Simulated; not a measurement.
System: ZrHg3, space group Pm-3m, 4 atoms in the cell.

```cif
data_structure
_symmetry_space_group_name_H-M 'Pm-3m'
_symmetry_Int_Tables_number 221
_cell_length_a 4.3652
_cell_length_b 4.3652
_cell_length_c 4.3652
_cell_angle_alpha 90.000
_cell_angle_beta 90.000
_cell_angle_gamma 90.000
_cell_volume 83.18
loop_
_atom_site_label
_atom_site_type_symbol
_atom_site_symmetry_multiplicity
_atom_site_Wyckoff_symbol
_atom_site_fract_x
_atom_site_fract_y
_atom_site_fract_z
_atom_site_occupancy
Zr1 Zr 1 a 0.00000 0.00000 0.00000 1
Hg1 Hg 3 c 0.00000 0.50000 0.50000 1
```

Method: DFT, PBE, all-electron LAPW, scalar-relativistic, no spin polarisation, 8×8×8 k mesh.

What will the band structure and density of states look like? The path is Γ–X–M–Γ–R–X–R–M.

A metal: bands cross the Fermi level along this path. Bands cross the Fermi level on every line of the path. At X the nearest levels lie 0.16 eV below and 0.63 eV above the Fermi level. The density of states at the Fermi level isn't well fixed here: it changes fast, and within 0.3 eV it runs from 1.6 to 4.3 per eV and cell.

The cell is at 5 GPa in this functional. Spin-orbit coupling is left out, which matters for Hg.

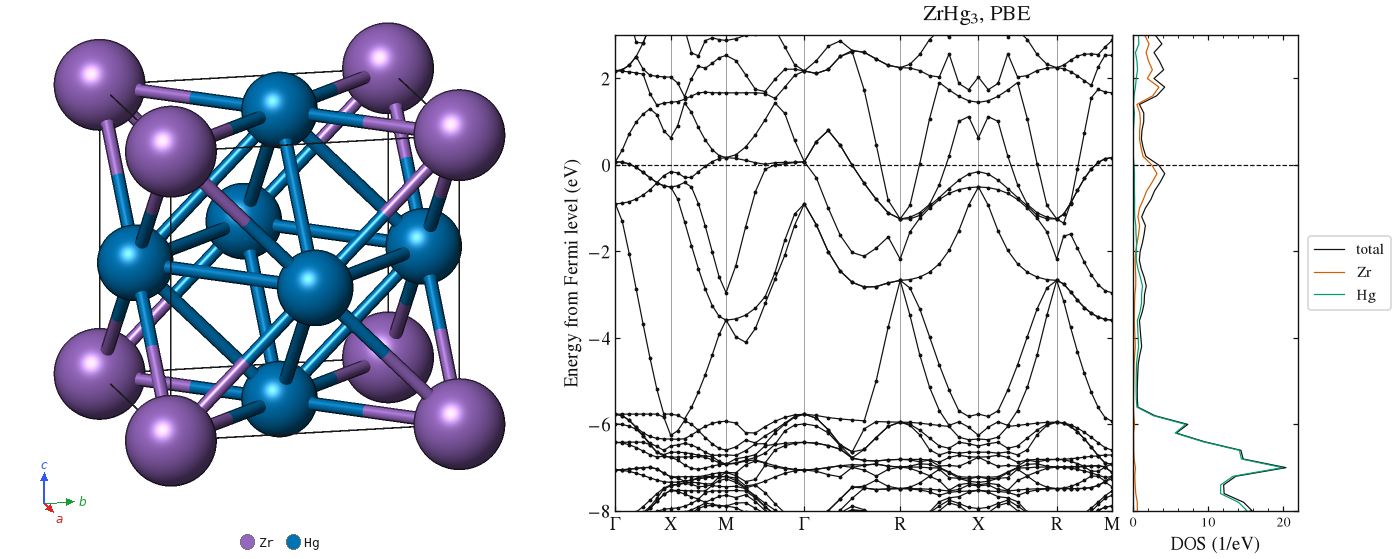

Band structure and density of states, beside the structure. Energies are counted from the Fermi level. The path runs straight from each named point to the next. The partial curves are projected on atomic shells.

Time and hardware: the run behind this (4 atoms in its input) took 63 s on one thread (processor not recorded). The program was a development build.
